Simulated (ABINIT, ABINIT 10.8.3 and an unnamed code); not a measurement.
# KCdF3 (Pm-3m): one GW calculation in two programs

Aim: repeat a many-body step on KCdF3 (Pm-3m) in a second program.

Calculated with ABINIT 10.8.3 and the unnamed code; LDA and many-body steps on it, plane waves.

### Step 1. Starting point

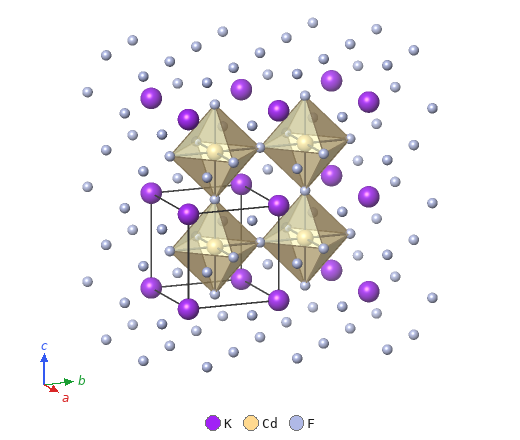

Start, viewed slightly off an axis; potassium purple, cadmium orange, fluorine light blue. 1×2×2 cells are drawn. Some periodic images of atoms are drawn too.

The cell and positions are those that the Materials Project relaxed with its own functionals (PBE, PBE+U or r2SCAN), kept fixed.

### Step 2. Empty states on the mesh, 2×2×2 mesh, 177 bands

This step: ABINIT 10.8.3; DFT, LDA, plane waves, norm-conserving pseudopotentials.

The sums over transitions need many empty states on a uniform mesh; this step solves for them.

run.abi reads:

```
acell 3*1.0 Angstrom
rprim 
  4.382089020000 0.000000000000 0.000000000000
  0.000000000000 4.382089020000 0.000000000000
  0.000000000000 0.000000000000 4.382089020000
ntypat 3
znucl 19 48 9
natom 5
typat 1 2 3 3 3
xred 
  0.000000000000 0.000000000000 0.000000000000
  0.500000000000 0.500000000000 0.500000000000
  0.000000000000 0.500000000000 0.500000000000
  0.500000000000 0.000000000000 0.500000000000
  0.500000000000 0.500000000000 0.000000000000
pp_dirpath "pseudos"
pseudos "K.upf, Cd.upf, F.upf"
ecut 47
ngkpt 2 2 2
nshiftk 1
shiftk 0 0 0
kptopt 1
chksymbreak 0
iscf -2
irdden 1
istwfk *1
nband 177
nbdbuf 16
tolwfr 1e-09
nstep 60
prtvol 0
indata_prefix "in"
outdata_prefix "out"
tmpdata_prefix "tmp"
```

On the command line:

```
> OMP_NUM_THREADS=1 mpirun -n 4 abinit run.abi > log
```

Numbers of over 12 decimals in the logs are rounded to 6 here.

The program printed:

```text
.Version 10.8.3 of ABINIT. v10.8.2 released Aug 2026.

 Symmetries : space group Pm -3 m (#221); Bravais cP (primitive cubic)
[... echo of the input left out ...]
== DATASET  1 ==================================================================
-   mpi_nproc: 4, omp_nthreads: 1 (-1 if OMP is not activated)

--- !DatasetInfo
iteration_state: {dtset: 1, }
dimensions: {natom: 5, nkpt: 4, mband: 177, nsppol: 1, nspinor: 1, nspden: 1, mpw: 8778, }
cutoff_energies: {ecut:  47.0, pawecutdg:  -1.0, }
[...]
2.84603    2.84603    2.85364    2.85364    2.85364    2.90841    2.91020    2.91020
   2.91020    2.91273    2.91273    2.91273    2.93330    2.93338    2.95710    2.95710
   2.95712
 prteigrs : prtvol=0 or 1, do not print more k-points.

== END DATASET(S) ==============================================================
================================================================================

 -outvars: echo values of variables after computation  --------
            nband         177
             nkpt           4
          spgroup         221
 [... the other variables as echoed above ...]

 Calculation completed.
```

The job ended after 2.1 min (4 MPI ranks of Arm Neoverse N1, shared host; peak memory 0.47 GiB; 8.5 min of CPU time).

Numbers from this step:

```yaml
gap: 2.829 eV
k_of_the_valence_top: 0.5, 0.5, 0.5
k_of_the_conduction_bottom: 0, 0, 0
least_direct_gap: 4.618 eV
k_points_computed: 4
lowest_point_of_the_top_converged_band_above_the_valence_top: 73.5546 eV
```

On this mesh the gap is 2.829 eV.

The density comes from a self-consistent run that is not shown.

### Step 3. Screening, 2×2×2 mesh, 80 bands, screening to 114.3 eV

The RPA dielectric matrix is built and inverted for each q.

This step: RPA screening on LDA, plane waves, norm-conserving pseudopotentials.

Changes to run.abi since step 2:

```diff
@@ -23,10 +23,11 @@
 chksymbreak 0
-iscf -2
-irdden 1
 istwfk *1
-nband 177
-nbdbuf 16
-tolwfr 1e-09
-nstep 60
-prtvol 0
+occopt 1
+irdwfk 1
+optdriver 3
+nband 80
+ecuteps 4.2
+inclvkb 2
+awtr 1
+symchi 1
 indata_prefix "in"
```

The program printed:

```text
.Version 10.8.3 of ABINIT. v10.8.2 released Aug 2026.

 Symmetries : space group Pm -3 m (#221); Bravais cP (primitive cubic)
[... echo of the input left out ...]
== DATASET  1 ==================================================================
-   mpi_nproc: 4, omp_nthreads: 1 (-1 if OMP is not activated)

--- !DatasetInfo
iteration_state: {dtset: 1, }
dimensions: {natom: 5, nkpt: 4, mband: 80, nsppol: 1, nspinor: 1, nspden: 1, mpw: 8778, }
cutoff_energies: {ecut:  47.0, pawecutdg:  -1.0, }
electrons: {nelect:   5.00000000E+01, charge:   0.00000000E+00, occopt:   1.00000000E+00, tsmear:   1.00000000E-02, }

 SCREENING: Calculation of the susceptibility and dielectric matrices

 Based on a program developped by R.W. Godby, V. Olevano, G. Onida, and L. Reining.
 Incorporated in ABINIT by V. Olevano, G.-M. Rignanese, and M. Torrent.
.Using double precision arithmetic ; gwpc =  8

[... cell and pseudopotentials left out ...]
--------------------------------------------------------------------------------

 ==== K-mesh for the wavefunctions ====
 Number of points in the irreducible wedge :     4
[... list of points left out ...]
 Together with 48 symmetry operations and time-reversal symmetry
 yields     8 points in the full Brillouin Zone.

 ==== Q-mesh for the screening function ====
 Number of points in the irreducible wedge :     4
[... list of points left out ...]
 Together with 48 symmetry operations and time-reversal symmetry
 yields     8 points in the full Brillouin Zone.

 setmesh: FFT mesh size selected  =    36x   36x   36
          total number of points  =        46656

 vcoul_init : cutoff-mode = AUXILIARY_FUNCTION
 q-points for optical limit:   1
     1)      0.000010    0.000020    0.000030

- screening: taking advantage of time-reversal symmetry
- Maximum band index for partially occupied states nbvw = 25
- Remaining bands to be divided among processors   nbcw = 55
- Number of bands treated by each node ~13

 Number of electrons calculated from density =   50.0000; Expected =   50.0000
 average of density, n =  0.088050
 r_s =    1.3944
 omega_plasma =   28.6234 [eV]

 calculating chi0 at frequencies [eV] :
  1    0.000000E+00    0.000000E+00
  2    0.000000E+00    2.862335E+01

--------------------------------------------------------------------------------
  q-point number  1        q = ( 0.000000, 0.000000, 0.000000) [r.l.u.]
--------------------------------------------------------------------------------
[... chi0 elements left out ...]
 For q-point:  0.000010 0.000020 0.000030
  dielectric constant =   2.3045
  dielectric constant without local fields =   2.4362

  Average fulfillment of the sum rule on Im[epsilon] for q-point    1 :     31.79  [%]
[... wings left out ...]
  q-point number  2        q = ( 0.500000, 0.000000, 0.000000) [r.l.u.]
--------------------------------------------------------------------------------
[... chi0 elements left out ...]
  Average fulfillment of the sum rule on Im[epsilon] for q-point    2 :     39.24  [%]

 [... 2 further q-points ...]
```

Wall time 27 s (4 MPI ranks); peak memory 1.1 GiB.

Numbers from this step:

```
ε∞ with local fields, on this mesh, along the program's q direction : 2.304
the same without local fields                                       : 2.436
plasma frequency                                                    : 28.62 eV
plane waves in the screening matrix                                 : 251
```

Local fields lower ε∞ by 5 %. On a Γ-centred mesh this coarse the value itself is usually too large, while a short band sum pulls it down.

### Step 4. ABINIT, norm-conserving, Godby-Needs plasmon pole

The self-energy is evaluated for the states that the input lists, and the levels follow from it, in one-shot runs by the linearised quasiparticle equation.

This step: G0W0 on LDA, plane waves, norm-conserving pseudopotentials.

Changes to run.abi since step 3:

```diff
@@ -26,8 +26,17 @@
 irdwfk 1
-optdriver 3
+optdriver 4
 nband 80
+gwcalctyp 0
+ecutsigx 47
+symsigma 1
+nkptgw 2
+kptgw 
+  0.5000000000 0.5000000000 0.5000000000
+  0.0000000000 0.0000000000 0.0000000000
+bdgw 
+  24 28
+  23 28
 ecuteps 4.2
-inclvkb 2
-awtr 1
-symchi 1
+irdscr 1
+ppmodel 1
 indata_prefix "in"
```

The program printed:

```text
.Version 10.8.3 of ABINIT. v10.8.2 released Aug 2026.

 Symmetries : space group Pm -3 m (#221); Bravais cP (primitive cubic)
[... echo of the input left out ...]
== DATASET  1 ==================================================================
-   mpi_nproc: 4, omp_nthreads: 1 (-1 if OMP is not activated)

--- !DatasetInfo
iteration_state: {dtset: 1, }
dimensions: {natom: 5, nkpt: 4, mband: 80, nsppol: 1, nspinor: 1, nspden: 1, mpw: 8778, }
cutoff_energies: {ecut:  47.0, pawecutdg:  -1.0, }
electrons: {nelect:   5.00000000E+01, charge:   0.00000000E+00, occopt:   1.00000000E+00, tsmear:   1.00000000E-02, }

 SIGMA: Calculation of the GW corrections

 Based on a program developped by R.W. Godby, V. Olevano, G. Onida, and L. Reining.
 Incorporated in ABINIT by V. Olevano, G.-M. Rignanese, and M. Torrent.
.Using double precision arithmetic ; gwpc =  8

[... cell and pseudopotentials left out ...]
--------------------------------------------------------------------------------

 ==== K-mesh for the wavefunctions ====
 Number of points in the irreducible wedge :     4
[... list of points left out ...]
 Together with 48 symmetry operations and time-reversal symmetry
 yields     8 points in the full Brillouin Zone.

 ==== Q-mesh for screening function ====
 Number of points in the irreducible wedge :     4
[... list of points left out ...]
 Together with 48 symmetry operations and time-reversal symmetry
 yields     8 points in the full Brillouin Zone.

 vcoul_init : cutoff-mode = AUXILIARY_FUNCTION
 q-points for optical limit:   1
     1)      0.000010    0.000020    0.000030
 setmesh: FFT mesh size selected  =    54x   54x   54
          total number of points  =       157464

 Number of electrons calculated from density =   50.0000; Expected =   50.0000
 average of density, n =  0.088050
 r_s =    1.3944
 omega_plasma =   28.6234 [eV]

 === KS Band Gaps ===
  >>>> For spin  1
   Minimum direct gap =   4.6176 [eV], located at k-point      :   0.0000  0.0000  0.0000
   Fundamental gap    =   2.8288 [eV], Top of valence bands at :   0.5000  0.5000  0.5000
                                       Bottom of conduction at :   0.0000  0.0000  0.0000
 SIGMA fundamental parameters:
 PLASMON POLE MODEL  1
 number of plane-waves for SigmaX                 8733
 number of plane-waves for SigmaC and W            251
 number of plane-waves for wavefunctions          8733
 number of bands                                    80
 number of independent spin polarizations            1
 number of spinorial components                      1
 number of k-points in IBZ                           4
 number of q-points in IBZ                           4
 number of symmetry operations                      48
 number of k-points in BZ                            8
 number of q-points in BZ                            8
 number of frequencies for dSigma/dE                 9
 frequency step for dSigma/dE [eV]                0.25
 number of omega for Sigma on real axis              0
 max omega for Sigma on real axis  [eV]           0.00
 zcut for avoiding poles [eV]                     0.10

 EPSILON^-1 parameters (SCR file):
 dimension of the eps^-1 matrix on file            251
 dimension of the eps^-1 matrix used               251
 number of plane-waves for wavefunctions          8733
 number of bands                                    80
 number of q-points in IBZ                           4
 number of frequencies                               2
 number of real frequencies                          1
 number of imag frequencies                          1

 matrix elements of self-energy operator (all in [eV])

 Perturbative Calculation

--- !SelfEnergy_ee
iteration_state: {dtset: 1, }
kpoint     : [   0.500,    0.500,    0.500, ]
spin       : 1
KS_gap     :    7.513
QP_gap     :   11.331
Delta_QP_KS:    3.819
data: !SigmaeeData |
     Band     E0 <VxcDFT>   SigX SigC(E0)      Z dSigC/dE  Sig(E)    E-E0       E
       24   1.503 -25.696 -32.242   4.923   0.815  -0.226 -27.019  -1.322   0.180
       25   1.503 -25.696 -32.242   4.923   0.815  -0.226 -27.019  -1.322   0.180
       26   9.015 -10.695  -5.052  -2.815   0.883  -0.133  -8.198   2.496  11.511
       27   9.015 -10.695  -5.052  -2.815   0.883  -0.133  -8.198   2.496  11.511
       28   9.015 -10.695  -5.052  -2.815   0.883  -0.133  -8.198   2.496  11.511

--- !SelfEnergy_ee
iteration_state: {dtset: 1, }
kpoint     : [   0.000,    0.000,    0.000, ]
spin       : 1
KS_gap     :    4.618
QP_gap     :    8.328
Delta_QP_KS:    3.710
data: !SigmaeeData |
     Band     E0 <VxcDFT>   SigX SigC(E0)      Z dSigC/dE  Sig(E)    E-E0       E
       23  -0.286 -21.815 -29.294   5.529   0.793  -0.262 -23.361  -1.546  -1.832
       24  -0.286 -21.815 -29.294   5.529   0.793  -0.262 -23.361  -1.546  -1.832
       25  -0.286 -21.815 -29.294   5.529   0.793  -0.262 -23.361  -1.546  -1.832
       26   4.331 -12.205  -7.019  -2.717   0.877  -0.140 -10.040   2.164   6.496
       27   9.542  -9.378  -3.862  -2.655   0.893  -0.120  -6.825   2.554  12.096
       28   9.542  -9.378  -3.862  -2.655   0.893  -0.120  -6.825   2.554  12.096

== END DATASET(S) ==============================================================
================================================================================

 -outvars: echo values of variables after computation  --------
           etotal      0.0000000000E+00
            nband          80
             nkpt           4
          spgroup         221
 [... the other variables as echoed above ...]

 Calculation completed.
```

Wall time 12 s (4 MPI ranks); peak memory 1.1 GiB; 47 s of CPU time.

This step gave:

```
G0W0 gap on the points computed              : 6.316 eV
starting gap on the mesh                     : 2.829 eV
k of the valence top                         : 0.5, 0.5, 0.5
k of the conduction bottom                   : 0, 0, 0
Z at the valence top                         : 0.815
Z at the conduction bottom                   : 0.877
least direct G0W0 gap on the computed points : 8.328 eV
```

The gap on the mesh goes from 2.83 eV to 6.32 eV, a correction of +3.49 eV.

### Step 5. Screening, 2×2×2 mesh, 80 bands, screening to 114.3 eV

This step: RPA screening on LDA, plane waves, norm-conserving pseudopotentials.

Changes to run.abi since step 4:

```diff
@@ -26,17 +26,14 @@
 irdwfk 1
-optdriver 4
+optdriver 3
 nband 80
-gwcalctyp 0
-ecutsigx 47
-symsigma 1
-nkptgw 2
-kptgw 
-  0.5000000000 0.5000000000 0.5000000000
-  0.0000000000 0.0000000000 0.0000000000
-bdgw 
-  24 28
-  23 28
 ecuteps 4.2
-irdscr 1
-ppmodel 1
+inclvkb 2
+awtr 1
+symchi 1
+gwcalctyp 2
+nfreqre 16
+freqremax 40 eV
+nfreqim 8
+spmeth 1
+nomegasf 120
 indata_prefix "in"
```

The program printed:

```text
.Version 10.8.3 of ABINIT. v10.8.2 released Aug 2026.

 Symmetries : space group Pm -3 m (#221); Bravais cP (primitive cubic)
[... echo of the input left out ...]
== DATASET  1 ==================================================================
-   mpi_nproc: 4, omp_nthreads: 1 (-1 if OMP is not activated)

--- !DatasetInfo
iteration_state: {dtset: 1, }
dimensions: {natom: 5, nkpt: 4, mband: 80, nsppol: 1, nspinor: 1, nspden: 1, mpw: 8778, }
cutoff_energies: {ecut:  47.0, pawecutdg:  -1.0, }
electrons: {nelect:   5.00000000E+01, charge:   0.00000000E+00, occopt:   1.00000000E+00, tsmear:   1.00000000E-02, }

 SCREENING: Calculation of the susceptibility and dielectric matrices

 Based on a program developped by R.W. Godby, V. Olevano, G. Onida, and L. Reining.
 Incorporated in ABINIT by V. Olevano, G.-M. Rignanese, and M. Torrent.
.Using double precision arithmetic ; gwpc =  8

[... cell and pseudopotentials left out ...]
--------------------------------------------------------------------------------

 ==== K-mesh for the wavefunctions ====
 Number of points in the irreducible wedge :     4
[... list of points left out ...]
 Together with 48 symmetry operations and time-reversal symmetry
 yields     8 points in the full Brillouin Zone.

 ==== Q-mesh for the screening function ====
 Number of points in the irreducible wedge :     4
[... list of points left out ...]
 Together with 48 symmetry operations and time-reversal symmetry
 yields     8 points in the full Brillouin Zone.

 setmesh: FFT mesh size selected  =    36x   36x   36
          total number of points  =        46656

 vcoul_init : cutoff-mode = AUXILIARY_FUNCTION
 q-points for optical limit:   1
     1)      0.000010    0.000020    0.000030

- screening: taking advantage of time-reversal symmetry
- Maximum band index for partially occupied states nbvw = 25
- Remaining bands to be divided among processors   nbcw = 55
- Number of bands treated by each node ~13

 Number of electrons calculated from density =   50.0000; Expected =   50.0000
 average of density, n =  0.088050
 r_s =    1.3944
 omega_plasma =   28.6234 [eV]

 calculating chi0 at frequencies [eV] :
  1    0.000000E+00    0.000000E+00
  2    2.666667E+00    0.000000E+00
  3    5.333333E+00    0.000000E+00
[...]
23    0.000000E+00    7.289870E+01
 24    0.000000E+00    1.026422E+02

--------------------------------------------------------------------------------
  q-point number  1        q = ( 0.000000, 0.000000, 0.000000) [r.l.u.]
--------------------------------------------------------------------------------
[... chi0 elements left out ...]
  [... further frequencies ...]

 No. of calculated frequencies >  15, stop printing
 For q-point:  0.000010 0.000020 0.000030
  dielectric constant =   2.3207
  dielectric constant without local fields =   2.4531

  Average fulfillment of the sum rule on Im[epsilon] for q-point    1 :     31.79  [%]
[... wings left out ...]
  q-point number  2        q = ( 0.500000, 0.000000, 0.000000) [r.l.u.]
--------------------------------------------------------------------------------
[... chi0 elements left out ...]
  [... further frequencies ...]

 No. of calculated frequencies >  15, stop printing
  Average fulfillment of the sum rule on Im[epsilon] for q-point    2 :     39.24  [%]

 [... 2 further q-points ...]
```

Elapsed: 32 s, on 4 MPI ranks; peak memory 1.5 GiB; 2.1 min of CPU time.

This step gave:

```
ε∞ with local fields, on this mesh, along the program's q direction : 2.321
the same without local fields                                       : 2.453
plasma frequency                                                    : 28.62 eV
plane waves in the screening matrix                                 : 251
```

(Continued in part 2 of 3.)

[Paths, hosts, dates, memory and timing lines, banners, echoed tables and standing remarks are left out of the program output.]

[Logs are printed without paths, hosts, clocks, repeated set-up lines and the standing remarks that a program may print on its own settings, such as how far it seeks lower states.]

[Runs of the session that timed out or met a known fault of the program may be left out.]

[Hosts, paths, dates, database ids (printed as entryN), source tags and the programs' standing remarks are cut or masked in the printed files.]

[G0W0 gaps are taken among the corrected bands and points alone; a level outside them can change the order at an edge.]

[Where the unnamed code stands beside ABINIT at settings called matched, ABINIT's density can come from a denser mesh and the files from another edition; pairs whose starting gaps differed by over 0.03 eV were left out, so agreement reads better than it is.]
